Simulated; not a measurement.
# MgO: gap against strain, [111]

Periclase (MgO) in the cubic space group Fm3̄m, a = 4.252 Å. The plane perpendicular to [111] was stretched or squeezed and the cell left free along [111], as in a thin film on a substrate; bands by Quantum ESPRESSO with PBE. The gap is that between the band edges, searched over the whole zone.

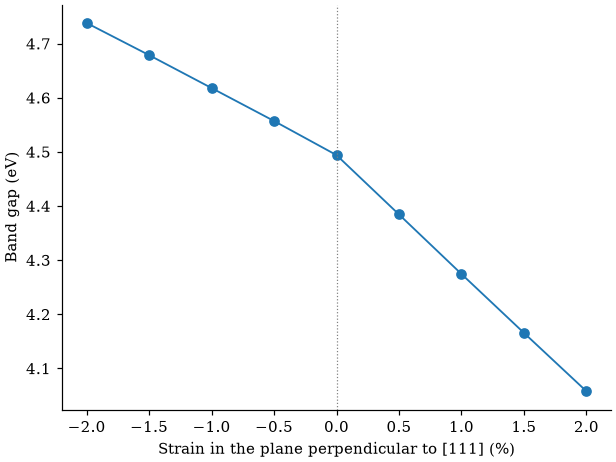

The gap is 4.49 eV without strain. At 0.5 % of compression it widens by 63 meV, at 0.5 % of stretching it narrows by 110 meV. The two slopes differ since strain splits band edges that are degenerate in the cubic crystal. Gaps from PBE tend to fall short of measured ones.

Unless a measurement is named, the values are calculated.

Measured cost of this study's runs, whether or not they are used above (Quantum ESPRESSO's pw.x, PBE, MgO, 2 atoms, cutoff 84 Ry), all on 4 MPI ranks of Intel Xeon Platinum 8488C (Sapphire Rapids), shared host:

| run | k-mesh | dense mesh | runs | wall time |
| --- | --- | --- | --- | --- |
| SCF | 8×8×8 | – | 21 | 2.8 to 5 s each |
| cell relaxation | 8×8×8 | – | 1 | 9.3 s |
| states at fixed density | 10×10×10 | 10×10×10 | 1 | 5.5 s |
| bands at fixed density | – | – | 18 | 3.2 to 5.3 s each |
| states at fixed density | 12×12×12 | 12×12×12 | 8 | 7.5 to 7.8 s each |

Each time is that of one step. Some steps read the files of earlier runs, which need not all be listed here.

[This study's Quantum ESPRESSO runs used version 7.5.]
